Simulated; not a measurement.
## SiO2: field-gradient calculation

- system: SiO2 (Ima2, 12 atoms in the cell)
- method: DFT LDA, scalar-relativistic, plane waves, PAW, no spin polarisation

The structure derives from an entry of the Crystallography Open Database. It belongs to a series of runs on one base structure; here: field gradients and polarisation. Figures and captions count atoms from 1; the log counts them from 0 in places.

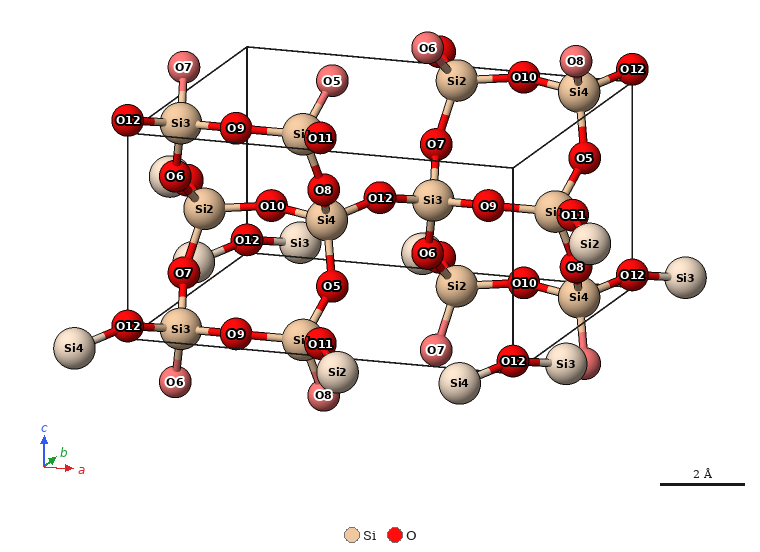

Fig. 1: The input geometry (ball-and-stick view of the cell 2 times as large as that of the calculation, set on its symmetry axes, seen slightly off an axis; neighbours outside the cell are drawn fainter; atoms are numbered from 1 in the order of the input). An atom can appear more than once, as a periodic image. Near neighbours in the periodic cell (some may lie outside the picture): Si has 4 O at 1.60 to 1.61 Å; O has 2 Si at 1.60 to 1.61 Å.

Results in brief

| quantity | value |
| --- | --- |
| outcome | converged |
| space group (tolerance 0.01 Å) | Ima2 (46) |
| electrons treated | 64 |
| free energy | −6890.6118 eV |
| Fermi energy | −0.748 eV |
| gap on the k-point mesh | 5.67 eV |
| pressure | 0.00 GPa |
| field gradient V_zz (10²¹ V/m²) | Si 0.58, Si 0.58, Si 0.58, Si 0.58, O 8.82, O 8.82, O 8.82, O 8.82 (the first 8 of 12 sites) |
| largest force (length of the vector) | under 0.001 eV/Å |
| hardware | 4 threads of Intel Xeon (Granite Rapids), 32 GiB of memory available, shared host |
| wall time | 13 s (CPU time 49 s) |
| peak memory | 0.99 GiB |

The input
```yaml
crystal:
  lattice:
    - [-4.8916187899, 4.2678755558, 2.5450833293]
    - [4.8916187899, -4.2678755558, 2.5450833293]
    - [4.8916187899, 4.2678755558, -2.5450833293]
  atoms:
    - { symbol: Si, position: [0.8490420984, 0.4081892952, 0.2579490833] }
    - { symbol: Si, position: [0.1502402119, 0.5910930151, 0.7420509167] }
    - { symbol: Si, position: [0.8490420984, 0.0910930151, 0.9408528032] }
    - { symbol: Si, position: [0.1502402119, 0.9081892952, 0.0591471968] }
    - { symbol: O, position: [0.503614157, 0.2324549896, 0.1563636836] }
    - { symbol: O, position: [0.076091306, 0.3472504734, 0.8436363164] }
    - { symbol: O, position: [0.503614157, 0.8472504734, 0.7711591674] }
    - { symbol: O, position: [0.076091306, 0.7324549895, 0.2288408326] }
    - { symbol: O, position: [0.8750938619, 0.2270459559, 0.148047906] }
    - { symbol: O, position: [0.07899805, 0.7270459559, 0.851952094] }
    - { symbol: O, position: [0.9385462709, 0.4385462709, 0.5] }
    - { symbol: O, position: [0.9385462709, 0.9385462709, 0.0] }
basis:
  ecutwfc: 420
kpoints:
  mp_grid: { grid: [6, 6, 6] }
hamiltonian:
  xc: lda
scf:
  occupations: { method: fixed }
output:
  forces: true
  stress: true
  eigenvalues: true
  efg: {}
  polarization: {}
checkpoint:
  read: start.run
  write: ck
  compress: false
  write_wavefunctions: false
  write_every: 100000
```

Launched with:
```bash
dft run input.yaml --threads 4 --pin off --max-ram 12288MiB --backend cpu --events-out ev --progress --plain --runs-dir out
```

The program's output
```
Engine: dft, x86_64-unknown-linux-gnu
Pseudopotentials: kind: paw
Pseudopotential: Si, paw, valence charge 4, recommended cutoff 420 eV (normal), Si.paw
Pseudopotential: O, paw, valence charge 6, recommended cutoff 420 eV (normal), O.paw
Functional definition: SPW92
  exchange = slater_x
  correlation = pw_c
Crystal: 12 atoms, lattice volume = 212.533 Å³
Basis set: ecut = 420 eV, 4179 PW (Γ)
Bands: 44, of which v1, the nominal top of the filled ones, is band 32 counted from 1 (31 counted from 0)
Symmetry: 4 space group operations
Space group: Ima2 (ITA 46), of the structure as read, at distance tolerance 6.0e-5 Å
k-points: 46 of 216 (time reversal used)
Non-local potential: Si, projectors of the file, l = 0: 2, l = 1: 2, l = 2: 2
Non-local potential: O, projectors of the file, l = 0: 2, l = 1: 2, l = 2: 1
PAW form: soft (Blöchl's): semilocal exchange-correlation on the pseudo side does not see the compensation charge
PAW frozen core: Si, regenerated for the run's functional, and the local potential with it (the file was generated under x = pbe(κ = 0.804, μ = 0.2195149727645171), c = pbe(β = 0.06672455060314922))
PAW frozen core: O, regenerated for the run's functional, and the local potential with it (the file was generated under x = pbe(κ = 0.804, μ = 0.2195149727645171), c = pbe(β = 0.06672455060314922))
PAW one-centre angular grid: Si, 110 points (default); XC on 64 Gauss nodes
PAW one-centre angular grid: O, 110 points (default); XC on 64 Gauss nodes
Initial density: read from a saved state, or passed on in memory by an earlier SCF of this step, an earlier step, the calling program or the single point that the run made first
Initial wavefunctions: pseudopotential atomic-orbital guess
Functional: x = slater, c = lda
iter 1 solved again at ethr=4.64e-8 eV; its pass at ethr=3.10e-3 eV (dr2=2.97e-5 eV) is discarded
SCF iter   1: F=—  HF=-6890.611808 eV  |F-HF|=—  |Δ(HF+E_count)|=         —  Δρ=2.67e-7  dr2=1.70e-10  ethr=4.64e-8  ⟨swp⟩=4.0  Hψ=14480  notcnv=0  defer=460
eigensolver tolerance schedule: the retry pair's looser diagonalisation over-reported the residual by 174692.32 of it (diagonalisation noise at an unbounded share of the residual, at the tolerance the schedule requests for it); recorded, not acted on — ethr = c·dr2/N_el stays at c = 1.0e-1
preconditioner: auto → Resta (q_TF=auto, 2.234 Å⁻¹)  ε∞=2.6  [insulator: Δε(μ)=5.675 eV  Ē_g=16.353 eV  n_scr=40 (ndim 8)  ℏωp=20.4 eV  f_vac=0.348  ε∞_Penn≈2.6  vacuum switching on, ρ_ref=1.9e-2 e/Å³]
SCF iter   2: F=-6890.611808 eV  HF=-6890.611808 eV  |F-HF|=3.55e-11  |Δ(HF+E_count)|=   1.14e-8  Δρ=1.53e-7  dr2=4.91e-11  ethr=1.00e-12  ⟨swp⟩=16.5  Hψ=13222  notcnv=0
SCF 1 converged in 2 iterations: F = -6890.611808 eV  dr2 = 4.91e-11
  greatest PAW one-centre occupation: 0.858 electrons in one spin orbital (limit 2), on the O atom at site 7 (counted from 0), in its partial waves of l = 0
NSCF: frozen V_eff on 49 k-points
SCF converged after 2 iterations
Free energy (F): -6890.611808 eV
Harris-Foulkes:  -6890.611808 eV  (|F-HF|=3.55e-11)
Internal energy: -6890.611808 eV  (E = F + TS)
E sigma→0 (E₀):  -6890.611808 eV
Fermi energy:    -0.747991 eV
--- Per-component energies (eV) ---
  E_band       = -484.529430
  E_kinetic    = 1603.586994
  E_local      = -5959.506848  (includes V_loc(G=0)·N_el)
  E_nonlocal   = 502.564669
  E_hartree    = 2313.467523
  E_xc         = -802.847679
  E_vxc        = -939.484148  (∫ρ·V_xc dr)
  E_paw        = -3132.760065  (= ΣΔE_a)
  E_vpaw       = -318.646197  (= ΣTr[D̂ρ^β])
  E_aug_tail   = 0.021340  (compensation charges beyond the density's cutoff)
  E_ewald      = -1416.250437
  E_core_change = 1.112695  (= ΣΔE_core)
  E_smearing   = -0.000000  (= −TS)
  E_closure    = 0.000000  (closes the sum)
  Σ components = -6890.611808   (vs F -6890.611808, Δ=0.00e0)
--- Forces (eV/Å), atoms counted from 1 ---
  atom   1  Si     0.00018923    -0.00016393     0.00016029
  atom   2  Si    -0.00018923     0.00016393     0.00016029
  atom   3  Si    -0.00018923    -0.00016393     0.00016029
  atom   4  Si     0.00018923     0.00016393     0.00016029
  atom   5  O      0.00029215     0.00001011    -0.00021604
  atom   6  O     -0.00029215    -0.00001011    -0.00021604
  atom   7  O     -0.00029215     0.00001011    -0.00021604
  atom   8  O      0.00029215    -0.00001011    -0.00021604
  atom   9  O      0.00000000    -0.00009905     0.00007673
  atom  10  O      0.00000000     0.00009905     0.00007673
  atom  11  O      0.00000000     0.00000000     0.00003462
  atom  12  O      0.00000000    -0.00000000     0.00003462
  max |Σ_I F_I| component: 3.39e-7 eV/Å
--- Stress (GPa, compression-positive) ---
       -0.005760       0.000000       0.000000
        0.000000       0.005834       0.000000
        0.000000       0.000000       0.002107
  P = ⅓ Tr σ = 0.0007 GPa (0.007 kbar)
--- PAW observables at the nuclei: V_zz in 10²¹ V/m², potentials from the cell's mean, atoms counted from 1 ---
  atom   1  Si V_zz =    +0.581165   η = 0.4983   by run symmetry: allowed
            electrostatic potential = -1352.168553 V   contact ρ = none
  atom   2  Si V_zz =    +0.581165   η = 0.4983   by run symmetry: allowed
            electrostatic potential = -1352.168553 V   contact ρ = none
  atom   3  Si V_zz =    +0.581165   η = 0.4983   by run symmetry: allowed
            electrostatic potential = -1352.168553 V   contact ρ = none
  atom   4  Si V_zz =    +0.581165   η = 0.4983   by run symmetry: allowed
            electrostatic potential = -1352.168553 V   contact ρ = none
  atom   5  O  V_zz =    +8.822789   η = 0.1905   by run symmetry: allowed
            electrostatic potential = -615.777724 V   contact ρ = none
  atom   6  O  V_zz =    +8.822789   η = 0.1905   by run symmetry: allowed
            electrostatic potential = -615.777724 V   contact ρ = none
  atom   7  O  V_zz =    +8.822789   η = 0.1905   by run symmetry: allowed
            electrostatic potential = -615.777724 V   contact ρ = none
  atom   8  O  V_zz =    +8.822789   η = 0.1905   by run symmetry: allowed
            electrostatic potential = -615.777724 V   contact ρ = none
  atom   9  O  V_zz =    +8.958820   η = 0.1319   by run symmetry: allowed
            electrostatic potential = -615.749175 V   contact ρ = none
  atom  10  O  V_zz =    +8.958820   η = 0.1319   by run symmetry: allowed
            electrostatic potential = -615.749175 V   contact ρ = none
  atom  11  O  V_zz =    +9.557891   η = 0.0813   by run symmetry: allowed
            electrostatic potential = -615.757401 V   contact ρ = none
  atom  12  O  V_zz =    +9.557891   η = 0.0813   by run symmetry: allowed
            electrostatic potential = -615.757401 V   contact ρ = none
--- Band table (eV; the first three rows and the last of 46) ---
  k-point 0: bands = ["-19.9145", "-18.9515", "-18.4501", "-18.3671", "-17.8001", "-17.7431", "-17.7304", "-17.7218", "-9.2987", "-8.9381", "-8.4345", "-6.3996", "-6.3019", "-6.1415", "-6.1325", "-5.6540", "-4.1763", "-3.7487", "-3.3121", "-3.1595", "-2.7651", "-2.6687", "-2.6512", "-2.5648", "-2.0621", "-2.0607", "-1.8585", "-1.7866", "-1.7419", "-1.2165", "-1.0976", "-1.0021", "4.9268", "8.0392", "8.3954", "8.4411", "8.5934", "8.8318", "8.9194", "8.9353", "9.3145", "9.3600", "9.9286", "10.1920"]
  k-point 1: bands = ["-19.8835", "-19.0400", "-18.5116", "-18.2482", "-17.7910", "-17.7459", "-17.7271", "-17.7235", "-9.4475", "-8.9835", "-8.1854", "-6.4407", "-6.2680", "-6.1589", "-6.1074", "-5.6958", "-4.1577", "-3.7469", "-3.3244", "-3.1401", "-2.7737", "-2.7322", "-2.6634", "-2.5680", "-2.2115", "-2.0447", "-1.9050", "-1.8696", "-1.4993", "-1.1916", "-1.1279", "-0.9406", "5.0827", "7.7151", "8.2169", "8.5468", "8.6358", "8.6846", "8.9541", "9.1365", "9.3085", "9.5442", "9.8926", "10.2507"]
  k-point 2: bands = ["-19.8047", "-19.2141", "-18.5406", "-18.1296", "-17.7696", "-17.7463", "-17.7285", "-17.7218", "-9.6785", "-8.9911", "-7.8195", "-6.5386", "-6.1890", "-6.1630", "-6.0756", "-5.8028", "-4.1117", "-3.7462", "-3.3218", "-3.1179", "-2.9608", "-2.7497", "-2.6469", "-2.5789", "-2.3306", "-2.1359", "-1.9267", "-1.8964", "-1.2833", "-1.1540", "-1.1210", "-0.8632", "5.5033", "7.0024", "8.2354", "8.4636", "8.5162", "8.8081", "9.0385", "9.2529", "9.5155", "9.5842", "9.8132", "10.3503"]
  k-point 45: bands = ["-19.5089", "-19.4498", "-18.9480", "-17.7737", "-17.7453", "-17.7433", "-17.7251", "-17.7107", "-10.3422", "-8.2031", "-7.2447", "-7.1700", "-6.5251", "-6.0947", "-5.8846", "-5.6999", "-4.0087", "-3.8415", "-3.3773", "-3.3692", "-2.9625", "-2.8168", "-2.7286", "-2.4757", "-2.3557", "-2.3081", "-2.0597", "-1.8831", "-1.2160", "-1.1392", "-0.7719", "-0.7660", "6.8297", "6.9015", "7.3815", "7.4364", "8.3093", "8.5003", "9.0909", "9.6671", "9.6803", "9.9740", "10.0106", "10.2753"]
--- Formal polarisation (Berry phase): one branch of a lattice of values; only differences between neighbouring runs are physical ---
  axis  mesh            electronic          ionic      p = total  spread (rad)  least overlap  resolved gap  δp at fixed H ≤   (phases in cycles; p mod 2; gap in eV; gap and δp judge the states as solved, not the mesh's step, its correction or the SCF's stop)
  b1    6×6×6           0.07020170    31.93783076    32.00803246      0.001988         0.9758        5.9286           5.0e-6
  b2    6×6×6           0.07020170    34.93783076    35.00803246      0.003436         0.9789        5.9286           4.8e-6
  b3    6×6×6           0.00000000    29.00000000    29.00000000      0.001054         0.9891        5.9286           3.5e-6
  quantum along a1:   0.06561631 e/Å² =   105.128911 µC/cm²
  quantum along a2:   0.06561631 e/Å² =   105.128911 µC/cm²
  quantum along a3:   0.06561631 e/Å² =   105.128911 µC/cm²
  P = (  0.73650590,   0.52210607,   0.45524252) e/Å² = ( 1180.012552,   836.506153,   729.378925) µC/cm²  (mod the quanta)
```

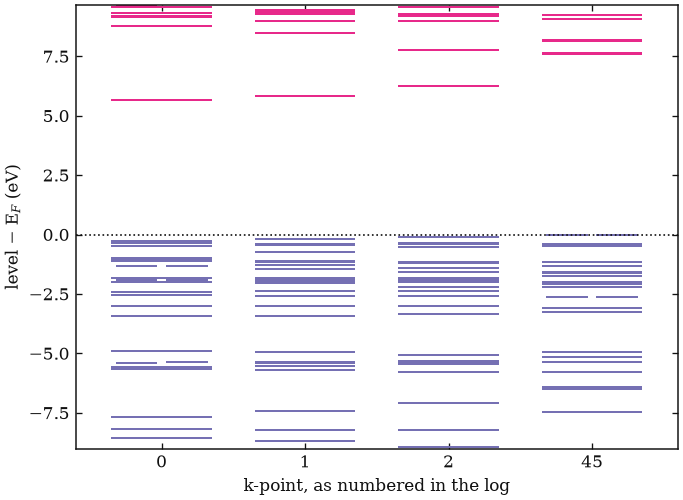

Fig. 2: Kohn–Sham levels near the Fermi level (dotted) at the few k-points that the log prints; levels within 0.02 eV of each other stand side by side. Among these points the highest filled and lowest empty levels are 5.69 eV apart; the gap on the full mesh, 5.67 eV, has an edge at a point that isn't printed.
